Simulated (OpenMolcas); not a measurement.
Run report: Mn⁴⁺, multiconfigurational calculation

Mn⁴⁺, among 6 point charges of −2 e at 1.77 Å, octahedron (Oh), whose field is part of the energies. Computed at this level: state-averaged CASSCF, active space 3 electrons in the shell 3d, basis ANO-RCC-VDZP, DKH2 scalar Hamiltonian, spin-orbit coupling by RASSI with atomic mean-field integrals (OpenMolcas).

### Input file
```
&GATEWAY
Coord
1

Mn 0.0 0.0 0.0
Basis=ANO-RCC-VDZP
Group=XYZ
NoMove
AngMom=0.0 0.0 0.0
AMFI
XField
3 Angstrom 0
1.770000 0.000000 0.000000 -2.000000
0.000000 1.770000 0.000000 -2.000000
0.000000 0.000000 1.770000 -2.000000
&SEWARD
&RASSCF
FileOrb=start.orb
Symmetry=1
Spin=4
nActEl=3 0 0
Inactive=3 6
Ras2=5 0
CIRoot=10 10 1
SDav=10
CIMx=300
Iter=120 100
PrWF=0.3
OrbListing=Nothing
MaxOrb=0
>>> COPY $Project.JobIph JOB001
&RASSCF
FileOrb=start.orb
Symmetry=1
Spin=2
nActEl=3 0 0
Inactive=3 6
Ras2=5 0
CIRoot=40 40 1
SDav=40
CIMx=300
Iter=120 100
PrWF=0.3
OrbListing=Nothing
MaxOrb=0
>>> COPY $Project.JobIph JOB002
&RASSI
NrOfJobIphs=2 10 40
1 2 3 4 5 6 7 8 9 10
1 2 3 4 5 6 7 8 9 10 11 12 13 14 15 16 17 18 19 20 21 22 23 24 25 26 27
28 29 30 31 32 33 34 35 36 37 38 39 40
IphNames
JOB001
JOB002
EJob
SpinOrbit
DIPRint=1.0
SOCoupling=1000.0
Subsets=2
Property=9
'ANGMOM' 1 'ANGMOM' 2 'ANGMOM' 3 'MLTPL  1' 1 'MLTPL  1' 2 'MLTPL  1' 3
'AMFI' 1 'AMFI' 2 'AMFI' 3
SOProperty=3
'ANGMOM' 1 'ANGMOM' 2 'ANGMOM' 3
```

The file start.orb holds starting orbitals from an earlier step. A driver script formed the levels outside the program, from RASSI's spin-orbit matrix and the active-space energies, averaged over the components of each term or state.

### The program's output (extracts)
```
--- SEWARD ---
Basis set label: MN.ANO-RCC...5S4P2D1F.

      Electronic valence basis set:
      ------------------
      Associated Effective Charge  25.000000 au
      Associated Actual Charge     25.000000 au
      Nuclear Model: Point charge

      Shell  nPrim  nBasis  Cartesian Spherical Contaminant
         s      21       5        X
         p      15       4        X
         d      10       2                 X
         f       6       1                 X
                  Relativistic Douglas-Kroll-Hess integrals:
                    - DKH order of Hamiltonian: 2
                    - DKH order of Properties : 0
                  Atomic mean-field integrals
--- RASSCF ---
Wave function specifications:
      -----------------------------

      Number of closed shell electrons          18
      Number of electrons in active shells       3
      Max number of holes in RAS1 space          0
      Max nr of electrons in RAS3 space          0
      Number of inactive orbitals                9
      Number of active orbitals                  5
      Number of secondary orbitals              20
      Spin quantum number                      1.5
      State symmetry                             1
Orbital specifications:
      -----------------------

      Symmetry species                           1   2
                                                ag  au
      Frozen orbitals                            0   0
      Inactive orbitals                          3   6
      Active orbitals                            5   0
      RAS1 orbitals                              0   0
      RAS2 orbitals                              5   0
      RAS3 orbitals                              0   0
      Secondary orbitals                         7  13
      Deleted orbitals                           0   0
      Number of basis functions                 15  19
      Number of CSFs                            10
      Number of root(s) required                10
      Iter CI   SX   CI       RASSCF       Energy    max ROT     max BLB   max BLB  Level Ln srch  Step   QN
          iter iter root      energy       change     param      element    value   shift minimum  type update
 Nr of preliminary CI iterations:   1
      Total energies have been shifted. Add                -1000.00 au
        1   1    6    0  -167.47929801    0.00E+00  -2.47E-01*   5  11 2 -5.91E-01*  0.00   0.00    SX    NO
        2   1    5    0  -167.86279008   -3.83E-01*  3.70E-02    6  12 2  2.10E-01*  0.28   0.00    SX    NO
        3   1    5    0  -167.87774438   -1.50E-02*  1.62E-02    6  12 2 -2.76E-02*  0.21   0.00    SX    NO
        4   1    5    0  -167.87869513   -9.51E-04* -4.21E-03    4  10 2  1.31E-02*  0.23   0.00    SX    NO
        5   1    4    0  -167.87878476   -8.96E-05*  1.07E-03    6  12 2 -3.42E-03*  0.22   0.77    QN   YES
        6   1    3    0  -167.87879387   -9.11E-06* -1.66E-05    5  11 2  4.44E-05   0.23   1.00    QN   YES
        7   1    3    0  -167.87879387   -2.00E-09   1.96E-06    5  11 2  7.67E-06   0.23   1.14    QN   YES
      Convergence after  7 iterations
        8   1    3    0  -167.87879387   -3.50E-11   1.96E-06    6   9 2 -1.30E-07   0.23   1.14    QN   YES
      Natural orbitals and occupation numbers for root  1
      sym 1:   1.000000   1.000000  -0.000000   1.000000   0.000000
      Natural orbitals and occupation numbers for root  2
      sym 1:   1.000000   0.789712   0.789712   0.210288   0.210288
      Natural orbitals and occupation numbers for root  3
      sym 1:   0.789954   0.789954   1.000000   0.210046   0.210046
::    RASSCF root number  1 Total energy:  -1167.93118965
::    RASSCF root number  2 Total energy:  -1167.91038462
::    RASSCF root number  3 Total energy:  -1167.91038462
::    RASSCF root number  4 Total energy:  -1167.91038462
::    RASSCF root number  5 Total energy:  -1167.89442853
::    RASSCF root number  6 Total energy:  -1167.89442853
::    RASSCF root number  7 Total energy:  -1167.89442853
::    RASSCF root number  8 Total energy:  -1167.81410320
::    RASSCF root number  9 Total energy:  -1167.81410320
::    RASSCF root number 10 Total energy:  -1167.81410320
--- RASSCF ---
Wave function specifications:
      -----------------------------

      Number of closed shell electrons          18
      Number of electrons in active shells       3
      Max number of holes in RAS1 space          0
      Max nr of electrons in RAS3 space          0
      Number of inactive orbitals                9
      Number of active orbitals                  5
      Number of secondary orbitals              20
      Spin quantum number                      0.5
      State symmetry                             1
Orbital specifications:
      -----------------------

      Symmetry species                           1   2
                                                ag  au
      Frozen orbitals                            0   0
      Inactive orbitals                          3   6
      Active orbitals                            5   0
      RAS1 orbitals                              0   0
      RAS2 orbitals                              5   0
      RAS3 orbitals                              0   0
      Secondary orbitals                         7  13
      Deleted orbitals                           0   0
      Number of basis functions                 15  19
      Number of CSFs                            40
      Number of root(s) required                40
      Iter CI   SX   CI       RASSCF       Energy    max ROT     max BLB   max BLB  Level Ln srch  Step   QN
          iter iter root      energy       change     param      element    value   shift minimum  type update
 Nr of preliminary CI iterations:   1
      Total energies have been shifted. Add                -1000.00 au
        1   1    3    0  -167.74534685    0.00E+00  -1.41E-02    5  12 1 -1.19E-02*  0.22   0.00    SX    NO
        2   1    4    0  -167.74609115   -7.44E-04*  1.87E-03    5  10 2 -1.06E-02*  0.21   0.00    SX    NO
        3   1    4    0  -167.74613225   -4.11E-05* -9.42E-04    5  10 2  1.82E-03*  0.21   0.00    SX    NO
        4   1    4    0  -167.74613567   -3.42E-06* -2.40E-04    5  10 2 -7.75E-04*  0.21   0.00    SX    NO
        5   1    4    0  -167.74613599   -3.18E-07*  6.30E-05    5  10 2  2.12E-04*  0.21   0.76    QN   YES
        6   1    3    0  -167.74613603   -3.38E-08*  1.02E-06    5  10 2 -2.73E-06   0.21   1.00    QN   YES
        7   1    2    0  -167.74613603   -1.34E-11   1.47E-07    5   7 2  4.72E-07   0.21   1.12    QN   YES
      Convergence after  7 iterations
        8   1    2    0  -167.74613603    2.73E-12   1.47E-07    5  10 2  2.22E-08   0.21   1.12    QN   YES
      Natural orbitals and occupation numbers for root  1
      sym 1:   0.872267   0.094747   0.937752   0.975177   0.120057
      Natural orbitals and occupation numbers for root  2
      sym 1:   0.984530   0.120057   0.919046   0.881620   0.094747
      Natural orbitals and occupation numbers for root  3
      sym 1:   0.811701   0.103686   0.917027   0.911022   0.256564
::    RASSCF root number  1 Total energy:  -1167.82801864
::    RASSCF root number  2 Total energy:  -1167.82801864
::    RASSCF root number  3 Total energy:  -1167.82467899
::    RASSCF root number  4 Total energy:  -1167.82467899
::    RASSCF root number  5 Total energy:  -1167.82467899
::    RASSCF root number  6 Total energy:  -1167.81828948
::    RASSCF root number  7 Total energy:  -1167.81170348
::    RASSCF root number  8 Total energy:  -1167.81170348
::    RASSCF root number  9 Total energy:  -1167.81170348
::    RASSCF root number 10 Total energy:  -1167.79345353
::    RASSCF root number 11 Total energy:  -1167.79345353
::    RASSCF root number 12 Total energy:  -1167.79345353
::    RASSCF root number 13 Total energy:  -1167.79305893
::    RASSCF root number 14 Total energy:  -1167.79305893
::    RASSCF root number 15 Total energy:  -1167.79305893
::    RASSCF root number 16 Total energy:  -1167.78346673
::    RASSCF root number 17 Total energy:  -1167.78346673
::    RASSCF root number 18 Total energy:  -1167.77644369
::    RASSCF root number 19 Total energy:  -1167.77644369
::    RASSCF root number 20 Total energy:  -1167.77644369
::    RASSCF root number 21 Total energy:  -1167.77224442
::    RASSCF root number 22 Total energy:  -1167.77224442
::    RASSCF root number 23 Total energy:  -1167.77224442
::    RASSCF root number 24 Total energy:  -1167.76437668
::    RASSCF root number 25 Total energy:  -1167.76437668
::    RASSCF root number 26 Total energy:  -1167.76437668
::    RASSCF root number 27 Total energy:  -1167.75213081
::    RASSCF root number 28 Total energy:  -1167.75213081
::    RASSCF root number 29 Total energy:  -1167.69763080
::    RASSCF root number 30 Total energy:  -1167.69489406
--- RASSI ---
SPIN-FREE ENERGIES:
  (Shifted by EMIN (a.u.) =      -1167.9311896544)

 SF State       Relative EMIN(au)   Rel lowest level(eV)    D:o, cm**(-1)      L_eff

     1             0.0000000000        0.0000000000              0.0000         3.0
     2             0.0208050336        0.5661338051           4566.1771         3.0
     3             0.0208050336        0.5661338051           4566.1771         3.0
     4             0.0208050336        0.5661338051           4566.1771         3.0
     5             0.0367611203        1.0003210447           8068.1333         3.0
     6             0.0367611203        1.0003210447           8068.1333         3.0
     7             0.0367611203        1.0003210447           8068.1333         3.0
    11             0.1031710141        2.8074263139          22643.4203         4.0
    12             0.1031710141        2.8074263139          22643.4203         4.0
    13             0.1065106664        2.8983028828          23376.3892         4.1
    14             0.1065106664        2.8983028828          23376.3892         4.1
    15             0.1065106664        2.8983028828          23376.3892         4.1
    16             0.1129001770        3.0721703225          24778.7247         4.0
     8             0.1170864568        3.1860847990          25697.5069         1.0
     9             0.1170864568        3.1860847990          25697.5069         1.0
    10             0.1170864568        3.1860847990          25697.5069         1.0
    17             0.1194861766        3.2513845012          26224.1846         3.9
    18             0.1194861766        3.2513845012          26224.1846         3.9
    19             0.1194861766        3.2513845012          26224.1846         3.9
    20             0.1377361247        3.7479908879          30229.5852         3.8
    21             0.1377361247        3.7479908879          30229.5852         3.8
    22             0.1377361247        3.7479908879          30229.5852         3.8
    23             0.1381307246        3.7587284996          30316.1899         4.5
    24             0.1381307246        3.7587284996          30316.1899         4.5
    25             0.1381307246        3.7587284996          30316.1899         4.5
    26             0.1477229283        4.0197456605          32421.4352         4.0
    27             0.1477229283        4.0197456605          32421.4352         4.0
    28             0.1547459614        4.2108521258          33962.8128         3.6
    29             0.1547459614        4.2108521258          33962.8128         3.6
    30             0.1547459614        4.2108521258          33962.8128         3.6
    31             0.1589452370        4.3251202355          34884.4473         4.6
    32             0.1589452370        4.3251202355          34884.4473         4.6
    33             0.1589452370        4.3251202355          34884.4473         4.6
    34             0.1668129762        4.5392123265          36611.2165         3.0
    35             0.1668129762        4.5392123265          36611.2165         3.0
    36             0.1668129762        4.5392123265          36611.2165         3.0
    37             0.1790588434        4.8724393476          39298.8736         3.5
    38             0.1790588434        4.8724393476          39298.8736         3.5
    39             0.2335588505        6.3554600919          51260.2426         3.0
    40             0.2362955938        6.4299306702          51860.8883         3.0
Eigenvalues of complex Hamiltonian:
   -----------------------------------
  (Shifted by EMIN (a.u.) =      -1167.9311896544)

 SO State       Relative EMIN(au)   Rel lowest level(eV)    D:o, cm**(-1)     J-value

     1            -0.0003786908        0.0000000000              0.0000         2.6
     2            -0.0003786908        0.0000000000              0.0000         2.6
     3            -0.0003786908        0.0000000000              0.0000         2.6
     4            -0.0003786908        0.0000000000              0.0000         2.5
     5             0.0198848045        0.5513977974           4447.3232         2.5
     6             0.0198848045        0.5513977974           4447.3232         2.5
     7             0.0203838734        0.5649781555           4556.8561         2.5
     8             0.0203838734        0.5649781555           4556.8561         2.7
     9             0.0203838734        0.5649781555           4556.8561         2.5
    10             0.0203838734        0.5649781555           4556.8561         2.7
    11             0.0208235770        0.5769430995           4653.3599         2.6
    12             0.0208235770        0.5769430995           4653.3599         2.9
    13             0.0208235770        0.5769430995           4653.3599         2.6
    14             0.0208235770        0.5769430995           4653.3599         2.8
    15             0.0211787592        0.5866081003           4731.3134         2.9
    16             0.0211787592        0.5866081003           4731.3134         2.9
    17             0.0353382088        0.9719063519           7838.9534         2.3
    18             0.0353382088        0.9719063519           7838.9534         2.3
    19             0.0356978492        0.9816926655           7917.8853         2.7
    20             0.0356978492        0.9816926655           7917.8853         2.5
    21             0.0356978492        0.9816926655           7917.8853         2.6
    22             0.0356978492        0.9816926655           7917.8853         2.6
    23             0.0378592419        1.0405071554           8392.2562         2.7
    24             0.0378592419        1.0405071554           8392.2562         3.4
    25             0.0378592419        1.0405071554           8392.2562         3.3
    26             0.0378592419        1.0405071554           8392.2562         3.3
    27             0.0391066115        1.0744498133           8666.0222         3.5
    28             0.0391066115        1.0744498133           8666.0222         3.5
    29             0.1026859745        2.8045324162          22620.0794         2.8
    30             0.1026859745        2.8045324162          22620.0794         2.8
    31             0.1026859745        2.8045324162          22620.0794         3.3
    32             0.1026859745        2.8045324162          22620.0794         3.3
    33             0.1063679349        2.9047236625          23428.1763         3.7
    34             0.1063679349        2.9047236625          23428.1763         3.7
    35             0.1063679349        2.9047236625          23428.1763         3.3
    36             0.1063679349        2.9047236625          23428.1763         3.3
    37             0.1065844915        2.9106164671          23475.7050         3.0
    38             0.1065844915        2.9106164671          23475.7050         3.0
    39             0.1134796568        3.0982434754          24989.0189         3.4
    40             0.1134796568        3.0982434754          24989.0189         3.4
    41             0.1153473028        3.1490647114          25398.9198         0.5
Weights of the five most important spin-orbit-free states for each spin-orbit state.

 SO State  Total energy (au)           Spin-free states, spin, and weights
 -------------------------------------------------------------------------------------------------------
    1        -0.000379       1 1.5  0.9846    3 1.5  0.0064    2 1.5  0.0044    4 1.5  0.0040   17 0.5  0.0002
    2        -0.000379       1 1.5  0.9846    2 1.5  0.0066    4 1.5  0.0045    3 1.5  0.0037   19 0.5  0.0002
    3        -0.000379       1 1.5  0.9846    3 1.5  0.0063    2 1.5  0.0055    4 1.5  0.0030   17 0.5  0.0002
    4        -0.000379       1 1.5  0.9846    4 1.5  0.0083    3 1.5  0.0033    2 1.5  0.0032   19 0.5  0.0002
    5         0.019885       4 1.5  0.3315    3 1.5  0.3315    2 1.5  0.3315    7 1.5  0.0017    6 1.5  0.0017
    6         0.019885       4 1.5  0.3315    2 1.5  0.3315    3 1.5  0.3315    7 1.5  0.0017    5 1.5  0.0017
    7         0.020384       2 1.5  0.3676    4 1.5  0.3544    3 1.5  0.2396    6 1.5  0.0125    1 1.5  0.0125
    8         0.020384       3 1.5  0.3572    2 1.5  0.3187    4 1.5  0.2857    1 1.5  0.0125    7 1.5  0.0112
    9         0.020384       4 1.5  0.3560    2 1.5  0.3219    3 1.5  0.2837    6 1.5  0.0126    1 1.5  0.0125
   10         0.020384       3 1.5  0.4016    4 1.5  0.2861    2 1.5  0.2739    1 1.5  0.0125    7 1.5  0.0115
   11         0.020824       2 1.5  0.3425    3 1.5  0.3414    4 1.5  0.2947    6 1.5  0.0071    5 1.5  0.0057
   12         0.020824       4 1.5  0.3577    3 1.5  0.3110    2 1.5  0.3099    7 1.5  0.0067    5 1.5  0.0065
```

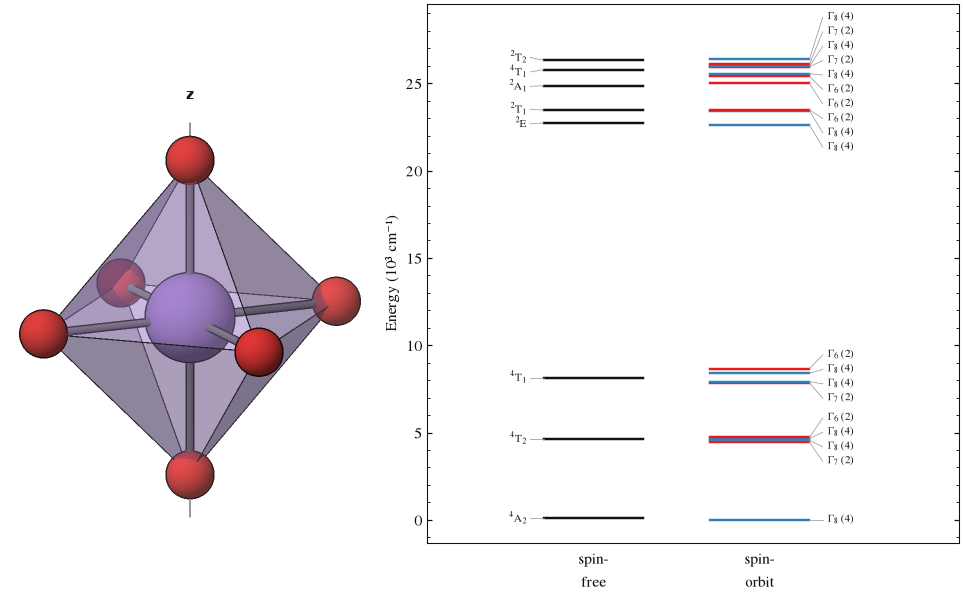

Figure 1. Mn⁴⁺ (3d³) among 6 point charges of −2 e at 1.77 Å, arranged as: octahedron (Oh), with its levels. Labels give the representation in O, Td, D4 or D3 as the site allows (double group for half-integer spin) where it could be assigned and, in brackets, the degeneracy; spin-free states, where drawn, share the zero of the spin-orbit levels. The ground level is Γ₈, 4-fold degenerate, 100 % from states of spin multiplicity 4. The next level lies at 4,450 cm⁻¹ (Γ₇). The lowest spin-free state is ⁴A₂, from the free-ion F term; of the same spin there follow at 4,570 cm⁻¹ (⁴T₂), 8,070 cm⁻¹ (⁴T₁) and 25,700 cm⁻¹ (⁴T₁) above it.

### Key numbers

| quantity | value |
| --- | --- |
| outcome | converged |
| energy of the lowest spin-free term | −1167.93119 hartree |
| energy of the lowest spin-orbit level | −1167.93157 hartree |
| largest spread among components of a term | 0.0 cm⁻¹ |
| hardware | 1 CPU thread, shared host |
| wall time | 11 s |

### Notes

Without dynamic correlation the splittings between terms come out too large, often by 20 to 50 %. Caveats: point charges lack covalency, field too small at true ligand charges.
